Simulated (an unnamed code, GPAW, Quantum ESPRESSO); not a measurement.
# AgI: valence-band photoemission, part 7 of 7

Wanted: projected DOS of AgI, weighted into photoemission and X-ray emission spectra, at several levels of theory.

unnamed code, Quantum ESPRESSO 7.5 and GPAW 26.7.0; DFT, PBE, plane-wave PAW, default files, scalar-relativistic (the session's first sound run).

So far, pressure (GPa): step 2 (the base run, PBE) 1.83; step 3 (with spin–orbit coupling, PBE spin-orbit) 1.84; step 4 (another volume, PBE) 0.573; step 5 (Quantum ESPRESSO: self-consistent run) 1.37.

The database entry behind the starting cell is an old determination (1935), so it need not match the best structure at ambient conditions.

**9. GPAW, plane waves**

This step: DFT, PBE, PAW datasets of GPAW, plane waves, scalar-relativistic (GPAW 26.7.0).

GPAW, with its own PAW datasets and plane waves, is a further check on the main run's cell.

The input, run.py:

```python
import json
import numpy as np
from ase import Atoms
from ase.parallel import paropen
from gpaw import GPAW, PW, FermiDirac, Mixer, MixerDif, setup_paths

atoms = Atoms(['I', 'I', 'Ag', 'Ag'],
              cell=[[4.59, 0.0, 0.0], [-2.295, 3.975057, 0.0], [0.0, 0.0, 7.52]],
              scaled_positions=[[0.333333, 0.666667, 0.5], [0.666667, 0.333333, 0.0], [0.333333, 0.666667, 0.13], [0.666667, 0.333333, 0.63]],
              pbc=(True, True, True))
params = dict(mode=PW(420),
              xc='PBE',
              kpts={'size': (6, 6, 4), 'gamma': True},
              occupations=FermiDirac(0.02),
              nbands=-12,
              maxiter=200,
              txt='gs.txt')
atoms.calc = calc = GPAW(**params)
atoms.get_potential_energy()
ef = calc.get_fermi_level()
nk, ns = len(calc.get_ibz_k_points()), calc.get_number_of_spins()
out = dict(free=atoms.get_potential_energy(force_consistent=True), ef=ef, nel=calc.get_number_of_electrons(), cell=atoms.cell[:], frac=atoms.get_scaled_positions(wrap=False),
           eig=[[calc.get_eigenvalues(k, s) for k in range(nk)] for s in range(ns)], forces=atoms.get_forces(apply_constraint=False))
dense = calc.fixed_density(kpts={'size': (12, 12, 6), 'gamma': True}, txt='dos.txt')
out['eig_dense'] = [[dense.get_eigenvalues(k, s) for k in range(len(dense.get_ibz_k_points()))] for s in range(ns)]
dos = dense.dos(shift_fermi_level=False)
e = ef + np.arange(-28, 12, 0.05)
out['e'], out['dos'] = e - ef, dos.raw_dos(e, width=0.1)
kpts = [[0.0, 0.0, 0.0], [0.05, 0.0, 0.0], [0.1, 0.0, 0.0], [0.15, 0.0, 0.0], ..., [0.333333, 0.333333, 0.0]]  # list cut here
bands = calc.fixed_density(kpts=kpts, symmetry='off', txt='bands.txt', convergence={'bands': -3})
out['band_e'] = [[bands.get_eigenvalues(k, s) for k in range(len(kpts))] for s in range(ns)]
with paropen('out.json', 'w') as f:
    json.dump(out, f, default=lambda a: a.tolist())
```

The run is started by

```console
OMP_NUM_THREADS=1 mpirun -n 4 gpaw python run.py > run.log
```

Numbers of over 12 decimals in the logs are rounded to 6 here.

What it wrote:

```text
__  _  _
 | _ |_)|_||  |
 |__||  | ||/\| - 26.7.0

units:  Angstrom and eV
cores:  4
OpenMP: True

Versions:

Paths:

Git-hashes:

OMP_NUM_THREADS: 1

Environment variables:
  GPAW_CPUPY:          False
  GPAW_DEBUG:          False
  GPAW_MPI_BACKEND:    cgpaw
  GPAW_MPI_OPTIONS:    None
  GPAW_NO_C_EXTENSION: False
  GPAW_NO_GPU_MPI:     False
  GPAW_TRACE:          False
  GPAW_USE_GPUS:       False

Input parameters:
  mode=PW(ecut=420.0),
  kpts=MonkhorstPack(size=(6, 6, 4), gamma=True),
  maxiter=200,
  nbands=-12,
  occupations=Occupations(name='fermi-dirac', width=0.02, fixmagmom=False),
  xc=XC(name='PBE')

Diagonalizing LCAO Hamiltonian
Converting LCAO to pw mode

            Ag
        I

        Ag

            I

Atoms  # Å, Bohr magnetons
|   | symbol |         x |        y |        z |    initial magnetic moments |
|---|--------|-----------|----------|----------|-----------------------------|
| 0 |      I | -0.000002 | 2.650039 | 3.760000 | ( 0.0000,  0.0000,  0.0000) |
| 1 |      I |  2.295002 | 1.325018 | 0.000000 | ( 0.0000,  0.0000,  0.0000) |
| 2 |     Ag | -0.000002 | 2.650039 | 0.977600 | ( 0.0000,  0.0000,  0.0000) |
| 3 |     Ag |  2.295002 | 1.325018 | 4.737600 | ( 0.0000,  0.0000,  0.0000) |

Unit cell  # Å
| periodic |         x |        y |        z |  lengths |     angles |
|----------|-----------|----------|----------|----------|------------|
|      yes |  4.590000 | 0.000000 | 0.000000 | 4.590000 |  90.000000 |
|      yes | -2.295000 | 3.975057 | 0.000000 | 4.590000 |  90.000000 |
|      yes |  0.000000 | 0.000000 | 7.520000 | 7.520000 | 119.999998 |

Number of symmetries: 1
Symmetry operations  # r_c * U_cc + t_c -> r_c
|   | kind |            matrix            |
|---|------|------------------------------|
| 0 |  E   |  1, 0, 0,  0, 1, 0,  0, 0, 1 |

BZ-sampling:
  Number of BZ points: 144
  Number of IBZ points: 76

  Monkhorst-Pack size: [6, 6, 4]
  Monkhorst-Pack shift: [0.083333, 0.083333, 0.125]

K-points  # in reciprocal-cell coordinates
|     |                                coordinates |     weight |
|-----|--------------------------------------------|------------|
|   0 | (  0.00000000,   0.00000000,   0.00000000) | 0.00694444 |
|   1 | (  0.00000000,   0.00000000,   0.25000000) | 0.01388889 |
|   2 | (  0.00000000,   0.00000000,   0.50000000) | 0.00694444 |
|   3 | (  0.00000000,   0.16666667,  -0.25000000) | 0.01388889 |
|   4 | (  0.00000000,   0.16666667,   0.00000000) | 0.01388889 |
|   5 | (  0.00000000,   0.16666667,   0.25000000) | 0.01388889 |
|   6 | (  0.00000000,   0.16666667,   0.50000000) | 0.01388889 |
|   7 | (  0.00000000,   0.33333333,  -0.25000000) | 0.01388889 |
|   8 | (  0.00000000,   0.33333333,   0.00000000) | 0.01388889 |
|   9 | (  0.00000000,   0.33333333,   0.25000000) | 0.01388889 |
| ... |                                            |            |
|  75 | (  0.50000000,   0.50000000,   0.50000000) | 0.00694444 |

Plane wave coefficients: 2731
Cutoff: 420.0 eV

Spin-components: 1 (collinear spins)
Bands:           36
Projectors:      22
Spin-degeneracy: 2
Datatype:        complex128

  Storage: CPU
  Wave functions: 119_552_256 bytes (29_888_064 per core)
  Projectors: 79_701_504 bytes (19_925_376 per core)

Parallelization:
  kpt:    4
  domain: 1
  band:   1

Density:
  Valence electrons: 48.0
  Components: 1
  Grid points: [24 24 36]
  Charge: 0.0  # |e|

Potential:
  Grid points: [24 24 36]

species:
  I:
    name:    Iodine
    Z:       53.0
    valence: 7
    core:    46
    charge:  0.0  # [|e|]
    file:    I.PBE.gz
    compensation charges:
      type: gauss
      rc: 0.37  # [Å]
      lmax: 2
    cutoffs:
      filter: 2.06  # [Å]
      core: 2.90  # [Å]
    projectors
    | kind |    occ | energy [eV] | rcut [Å] |
    |------|--------|-------------|----------|
    |   5s |  2.000 |     -17.382 |    1.164 |
    |   5p |  5.000 |      -7.088 |    1.164 |
    |    s |        |       9.829 |    1.164 |
    |    p |        |      20.123 |    1.164 |
    |    d |        |       0.000 |    1.164 |

    Using partial waves for I as LCAO basis

  Ag:
    name:    Silver
    Z:       47.0
    valence: 17
    core:    30
    charge:  0.0  # [|e|]
    file:    Ag.PBE.gz
    compensation charges:
      type: gauss
      rc: 0.40  # [Å]
      lmax: 2
    cutoffs:
      filter: 2.35  # [Å]
      core: 2.19  # [Å]
    projectors
    | kind |    occ | energy [eV] | rcut [Å] |
    |------|--------|-------------|----------|
    |   5s |  1.000 |      -4.401 |    1.286 |
    |   4p |  6.000 |     -58.577 |    1.328 |
    |   5p |  0.000 |      -0.738 |    1.328 |
    |   4d | 10.000 |      -7.446 |    1.180 |
    |    s |        |      22.811 |    1.286 |
    |    d |        |      19.766 |    1.180 |

    Using partial waves for Ag as LCAO basis

Reference energy: -676277.244040  # eV

eigensolver:
  PPCG
  Converge bands: occupied
  niter=2

density mixing:
  MSR1-Mixer
  Pratt-step length: 0.05
  Maximum mixing coefficient: 0.75
  Old densities: 10
  SVD Regularization: 0.005
  Good broyden scale: 1.0
  Trust region scale: 1.0
  Backstep threshold: 4.0
  History deletion threshold: 6.0
  Fourier metric: weight=20.0, sigma=0.015

occupation numbers:
  Fermi-Dirac:
    width: 0.0200  # eV

poisson solver:
  ecut: 3360.0  # eV

xc functional:
  name: PBE with 2 nearest neighbor stencil

convergence criteria:
- Maximum [total energy] change in last 3 cyles: 0.0005 eV / valence electron
- Maximum integral of absolute [dens]ity change: 0.0001 electrons / valence electron
- Maximum integral of absolute [eigenst]ate change: 4e-08 eV^2 / valence electron
maximum number of iterations: 200

SCF iterations
|iter     |      energy | eigst |  dens |
|---------|-------------|-------|-------|
|iter:   1|   -9.765112 | -0.32 |       |
|iter:   2|   -9.779982 | -2.43 | -1.64 |
|iter:   3|   -9.848007 | -1.65 | -1.66 |
|iter:   4|   -9.667508 | -2.35 | -1.78 |
|iter:   5|   -9.666978 | -3.70 | -2.26 |
|iter:   6|   -9.667056c| -4.90 | -3.06 |
|iter:   7|   -9.667039c| -6.01 | -3.50 |
|iter:   8|   -9.667044c| -6.97 | -3.76 |
|iter:   9|   -9.667044c| -8.26c| -4.62c|

Converged in 9 steps
Energy contributions relative to reference atoms: (reference = -676277.244040)

Energy contributions:
  Kinetic:          19.091773
  Coulomb:         -18.971101
  Zero:              0.222898
  External:          0.000000
  Xc:              -10.010614
  Entropy:          -0.000000
  Spinorbit:         0.000000
  ----------------------------
  Free energy:      -9.667044
  Extrapolated:     -9.667044

dipole moment: (0.000033, 0.000027, -39.905843)  # |e|*Ang

Fermi level: 3.814
Eigenvalues  # (at kpt = [0.000, 0.000, 0.000])
| band index |      eig [eV] | occ [0-2] |
|------------|---------------|-----------|
|          0 |       -51.055 |     2.000 |
|        ... |               |           |
|         16 |         0.022 |     2.000 |
|         17 |         0.022 |     2.000 |
|         18 |         0.109 |     2.000 |
|         19 |         2.266 |     2.000 |
|         20 |         2.266 |     2.000 |
|         21 |         2.981 |     2.000 |
|         22 |         3.016 |     2.000 |
|         23 |         3.016 |     2.000 |
|         24 |         4.388 |     0.000 |
|         25 |         5.707 |     0.000 |
|         26 |         8.796 |     0.000 |
|         27 |         8.796 |     0.000 |
|         28 |         8.927 |     0.000 |
|         29 |         9.726 |     0.000 |
|         30 |         9.726 |     0.000 |
|         31 |        10.374 |     0.000 |
|        ... |               |           |
|         35 |        13.135 |     0.000 |

Gap: 1.373 eV
Transition (v -> c):
  (s=0, k=0, n=23, [0.00, 0.00, 0.00]) -> (s=0, k=0, n=24, [0.00, 0.00, 0.00])
No difference between direct/indirect transitions

Forces  # eV/Ang
|        x |        y |        z |
|----------|----------|----------|
|  0.00002 | -0.00000 |  0.08499 |  # I    0
| -0.00003 |  0.00003 |  0.08571 |  # I    1
| -0.00004 |  0.00003 | -0.08627 |  # Ag   2
| -0.00003 |  0.00000 | -0.08674 |  # Ag   3

  Forces:  0.080  #

Max RSS: 586.598  # MiB
```

This step gave:

| Quantity | Value |
| --- | --- |
| free energy | -9.667 eV |
| Fermi energy | 3.814 eV |
| gap on the path | 1.373 eV |
| least direct gap on the path | 1.373 eV |
| valence top on path | 0 eV |
| gap from the DOS mesh | 1.373 eV |

The electronic bands at the labelled points (eV, zero at the valence-band maximum; v1 is the highest filled band, c1 the lowest empty one):

```
    point     v4     v3     v2     v1    c1    c2    c3    c4
        Γ  -0.75  -0.04   0.00   0.00  1.37  2.69  5.78  5.78
        M  -2.18  -1.79  -1.04  -0.67  3.34  3.62  4.81  5.89
        K  -2.55  -1.52  -1.52  -1.26  4.34  4.51  4.51  6.80
        Γ  -0.75  -0.04   0.00   0.00  1.37  2.69  5.78  5.78
        A  -0.39  -0.39  -0.39  -0.39  2.68  2.68  5.67  5.67
        L  -1.24  -1.24  -1.23  -1.23  3.25  3.25  4.92  4.92
        H  -1.90  -1.90  -1.13  -1.13  3.93  3.93  5.66  5.66
        A  -0.39  -0.39  -0.39  -0.39  2.68  2.68  5.67  5.67
jump to L  -1.24  -1.24  -1.23  -1.23  3.25  3.25  4.92  4.92
        M  -2.18  -1.79  -1.04  -0.67  3.34  3.62  4.81  5.89
jump to H  -1.90  -1.90  -1.13  -1.13  3.93  3.93  5.66  5.66
        K  -2.55  -1.52  -1.52  -1.26  4.34  4.51  4.51  6.80
```

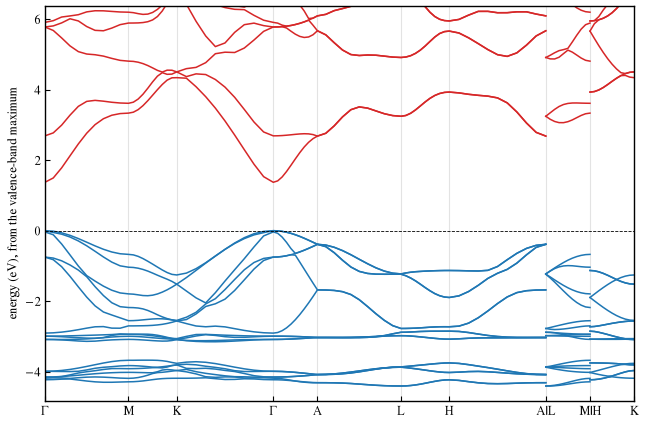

Electronic bands along the path; lines of filled and empty bands in two colours.

The DOS has structure finer than the step of the table below, so its rows give means over 1 eV, whole bins alone (the curve runs from -14 to 8 eV). Peaks (eV: height): -12.5: 14.5, -4.0: 22.9, -3.0: 32.5, 5.0: 6.65, 6.2: 5.45.

Table of DOS by E, zero at the valence-band maximum; means over each step:

```
E (eV)  DOS (states/eV/cell)
   -13                  1.86
   -12                  2.14
   -11                     0
   -10                     0
    -9                     0
    -8                     0
    -7                     0
    -6                     0
    -5                0.0444
    -4                  12.0
    -3                  9.98
    -2                  4.00
    -1                  5.23
     0                 0.793
     1               0.00230
     2                 0.141
     3                  1.52
     4                  2.32
     5                  3.12
     6                  3.48
     7                  3.39
```

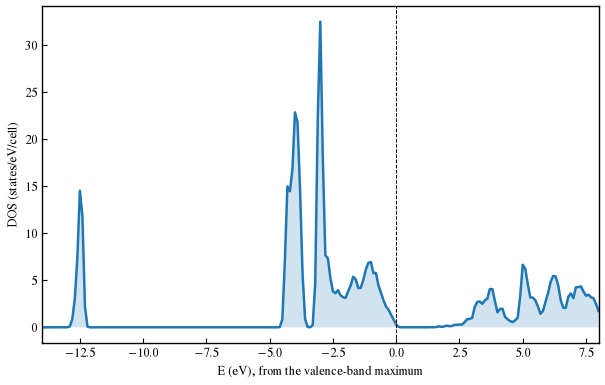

DOS, plotted against E.

**10. Cross-check between programs**

Same cell, functional and SCF mesh; potentials, basis and cutoffs are each program's own. Levels count from each run's own zero.

```
            quantity  unnamed   QE  GPAW
gap on the path (eV)    1.38  1.38  1.37
```

**11. Other settings**

This step: DFT, PBE, plane-wave PAW, default files, scalar-relativistic; changed: accuracy = "high", kpoints.mp_grid.grid = [5, 5, 3] (unnamed code).

Other settings are tried.

The input, input.yaml:

```yaml
crystal:
  lattice:
    - [4.59, 0.0, 0.0]
    - [-2.295, 3.9750566034, 0.0]
    - [0.0, 0.0, 7.52]
  atoms:
    - { symbol: I, position: [0.3333333333, 0.6666666667, 0.5] }
    - { symbol: I, position: [0.6666666667, 0.3333333333, 0.0] }
    - { symbol: Ag, position: [0.3333333333, 0.6666666667, 0.13] }
    - { symbol: Ag, position: [0.6666666667, 0.3333333333, 0.63] }
kpoints:
  mp_grid: { grid: [5, 5, 3] }
scf:
  occupations: { method: fermi_dirac, width: 0.02 }
  n_extra_bands: 12
hamiltonian:
  xc: pbe
  pseudopotentials: { kind: paw }
output:
  forces: true
  stress: true
  dos:
    projected: true
    de: 0.05
    e_range: [-28, 12]
    nscf_kmesh: { grid: [12, 12, 6] }
accuracy: high
```

The run is started by

```console
dft run input.yaml --threads 4 --pin off --max-ram 8192MiB --backend cpu --events-out ev --progress --plain --runs-dir out
```

What it wrote:

```text
[...]
Crystal: 4 atoms, lattice volume = 137.206 Å³
Basis set: ecut = 420 eV, 2731 PW (Γ), exchange–correlation on 72×72×120 points (8 copies of the dense FFT grid, shifted against one another)
Bands: 48, of which v1, the nominal top of the filled ones, is band 36 counted from 1 (35 counted from 0)
Symmetry: 12 space group operations
[...]
k-points: 10 of 75 (time reversal used)
[...]
SCF iter   1: F=—  HF=-30207.958447 eV  |F-HF|=—  |Δ(HF+E_count)|=         —  Δρ=9.16e-4  dr2=1.89e-3  ethr=1.77e-3  ⟨swp⟩=8.5  Hψ=2314  notcnv=0  defer=7
[...]
SCF iter  10: F=-30207.959298 eV  HF=-30207.959298 eV  |F-HF|=0.00e0  |Δ(HF+E_count)|=  2.47e-10  Δρ=6.86e-8  dr2=9.78e-12  ethr=1.00e-12  ⟨swp⟩=6.4  Hψ=1727  notcnv=0
SCF 1 converged in 10 iterations: F = -30207.959298 eV  dr2 = 9.78e-12
[...]
SCF converged after 10 iterations
Free energy (F): -30207.959298 eV
[...]
Internal energy: -30207.959298 eV  (E = F + TS)
E sigma→0 (E₀):  -30207.959298 eV
Fermi energy:    7.469765 eV
[...]
--- Forces (eV/Å), atoms counted from 1 ---
  atom   1  I      0.00000000    -0.00000000     0.08006266
  atom   2  I     -0.00000000     0.00000000     0.08006266
  atom   3  Ag     0.00000000    -0.00000000    -0.08006317
  atom   4  Ag     0.00000000     0.00000000    -0.08006317
  max |Σ_I F_I| component: 1.02e-6 eV/Å
--- Stress (GPa, compression-positive) ---
        1.644161      -0.000000      -0.000000
        0.000000       1.644161       0.000000
       -0.000000       0.000000       2.241132
  P = ⅓ Tr σ = 1.8432 GPa (18.432 kbar)
--- Band table (eV; the first three rows and the last of 10) ---
  k-point 0: bands = [... 32 lower, 6.0281, 6.7396, 6.7744, 6.7744, 8.1496, 9.4689, 12.5607, 12.5607, ... 8 higher]
  k-point 1: bands = [... 32 lower, 6.2061, 6.2061, 6.5783, 6.5783, 9.1039, 9.5297, 12.2686, 12.6929, ... 8 higher]
  k-point 2: bands = [... 32 lower, 5.6598, 5.7654, 6.4839, 6.5509, 9.2430, 10.3070, 11.8614, 12.7265, ... 8 higher]
  k-point 9: bands = [... 32 lower, 4.7569, 5.3635, 5.3729, 5.7213, 10.4380, 10.8880, 12.0423, 12.1058, ... 8 higher]
```

It took 3.7 s on 4 threads; peak memory 0.69 GiB.

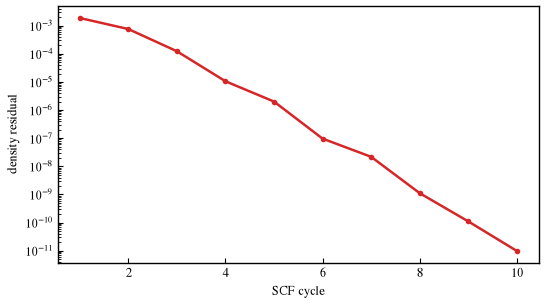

Residual by cycle in this run.

The setting was moved on purpose (accuracy = "high" and kpoints.mp_grid.grid = [5, 5, 3]), yet the run converged, and its energy lies within 1 meV an atom of the base run's, at the same geometry.

The two runs compared:

```
                    quantity   this run  sound run  difference
            free energy (eV)  -30207.96  -30207.96     0.00362
energy at zero smearing (eV)  -30207.96  -30207.96     0.00362
           Fermi energy (eV)     7.4698     7.4689      8.5e-4
              pressure (GPa)     1.8432     1.8277      0.0154
      gap on the k-mesh (eV)     1.3752     1.3756     -4.5e-4
```

**12. Outcome**

```yaml
least_gap_on_the_mesh_and_the_path: 1.38 eV
strongest_listed_peak_within_13_ev_of_the_zero_at_1486p7_ev: 3.0 eV binding, mostly Ag 4d
strongest_listed_peak_within_13_ev_of_the_zero_at_21p2_ev: 4.0 eV binding, mostly Ag 4d
ag_4d_centre_of_the_filled_part: -3.03 eV (9.9 states an atom)
pbe_8p3_s_on_4_threads: gap 1.38 eV, highest Al Kα peak within 13 eV at 3.0 eV (Ag 4d)
spin_orbit_54_s_on_4_threads: gap 1.15 eV, highest Al Kα peak within 13 eV at 3.2 eV (Ag 4d)
volume_x_1p04_7p7_s_on_4_threads: gap 1.37 eV, highest Al Kα peak within 13 eV at 2.9 eV (Ag 4d)
qe: gap 1.38 eV, highest Al Kα peak within 13 eV at 3.0 eV (Ag 4d)
```

AgI is an insulator or semiconductor at the base level (gap 1.38 eV), and its valence spectrum changes with photon energy as the shells' cross sections do. At 21.2 eV the valence spectrum has its highest listed peaks within 10.8 eV at 1.1 eV (I 5p), 3.0 eV (Ag 4d) and 4.0 eV (Ag 4d). At 1486.7 eV the valence spectrum has its highest listed peaks within 13 eV at 1.1 eV (Ag 4d), 3.0 eV (Ag 4d) and 4.0 eV (Ag 4d). The shell named is the one with most of the intensity, cross sections included, not always the one with most states there. In the main run, from 1486.7 eV towards hard X-rays the I 5s share grows by 25 points, as its cross section falls more slowly with photon energy than those of the shells it gains on. With spin-orbit coupling on, the gap on the path moves from 1.38 to 1.15 eV. With volume scaled by 1.04, the gap on the path stays within 0.02 eV. The plane-wave programs agree on the gap on the path to 0.01 eV. At 21.2 eV the area is led by Ag 4d (61 %), at 9251.7 eV by I 5p (38 %), since cross sections fall faster with photon energy for shells of higher angular momentum. These are Kohn–Sham levels; self-energy shifts and satellites are missing. Semilocal functionals underbind filled localised shells, so the Ag 4d peak should lie deeper in a measurement, and spin–orbit coupling splits d and f lines of heavy atoms. Each run has its own recipe for the spectra (widths, photon energies, in some runs the light), so peak heights and places can differ between runs for that reason too. Semilocal Kohn–Sham gaps are too small as a rule.

[Logs are printed without paths, hosts, clocks, repeated set-up lines and the standing remarks that a program may print on its own settings, such as how far it seeks lower states.]

[Hosts, paths, dates, database ids (printed as entryN), source tags and the programs' standing remarks are cut or masked in the printed files.]

[Maps of the electrostatic potential energy from the unnamed code leave out the sawtooth potential of an applied field or a dipole correction, so their vacuum need not be flat; work functions include it.]

[Peak lists hold at most the 14 tallest peaks of each spectrum; further lines can be left out.]
